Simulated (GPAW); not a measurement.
# TlCl with and without local fields

TlCl, cubic, space group Pm3̄m (No. 221), with a = 3.834 Å. The run used PBE in GPAW, in the random-phase approximation with local fields, on a mesh of 9 × 9 × 9 k-points, with Lorentzian lines of 0.30 eV full width, widened afterwards by a Gaussian of 0.44 eV to dampen the ripples of the k-mesh.

An outer field makes the electrons answer unevenly within the cell, and that unevenness acts back on them. Leaving it out gives the dashed curve.

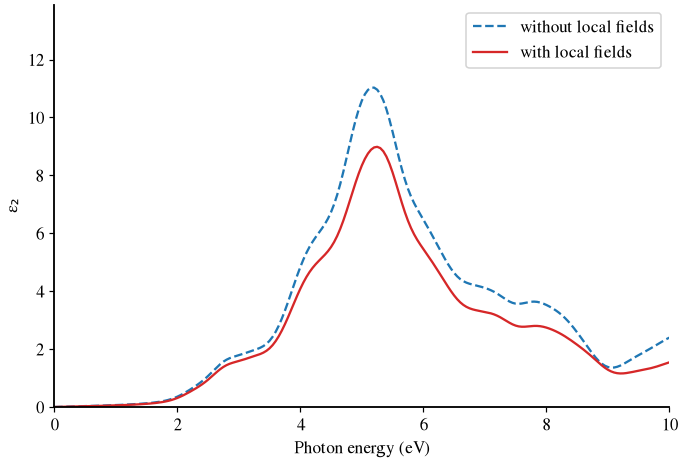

Local fields take the electrons' dielectric constant ε∞ from 5.77 to 4.98, a change of −13.6 %. Over the range shown they shrink the area under ε₂ by 18 %. The tallest peak of ε₂ stays near 5.2 eV while its height goes from 11.0 to 8.99.

Small bumps, above all near the onset, can be left over from the k-mesh. Excitons are missing, so measured absorption is stronger near its onset. The smallest gap of all, 2.03 eV on the mesh, is indirect; the weak absorption that sets in there needs phonons and is missing here. Two errors of the gap work against each other: PBE as a rule makes it too small, and leaving out spin–orbit coupling, which is sizeable for Tl, as a rule makes it too large.

Values given without a source come from calculations.

Wall times in the study that this comes from, which may hold more runs than are used here (GPAW, PBE, TlCl, 2 atoms, cutoff 500 eV), all on 1 thread of Arm Neoverse V2, shared host:

| run | k-mesh | local-field cutoff | wall time |
| --- | --- | --- | --- |
| SCF | 6×6×6 | – | 4.5 s |
| states at fixed density | 9×9×9 | – | 48 s |
| dielectric function | 9×9×9 | 60 eV | 6.6 s |

Each time is that of one step. Some steps read the files of earlier runs, which need not all be listed here.
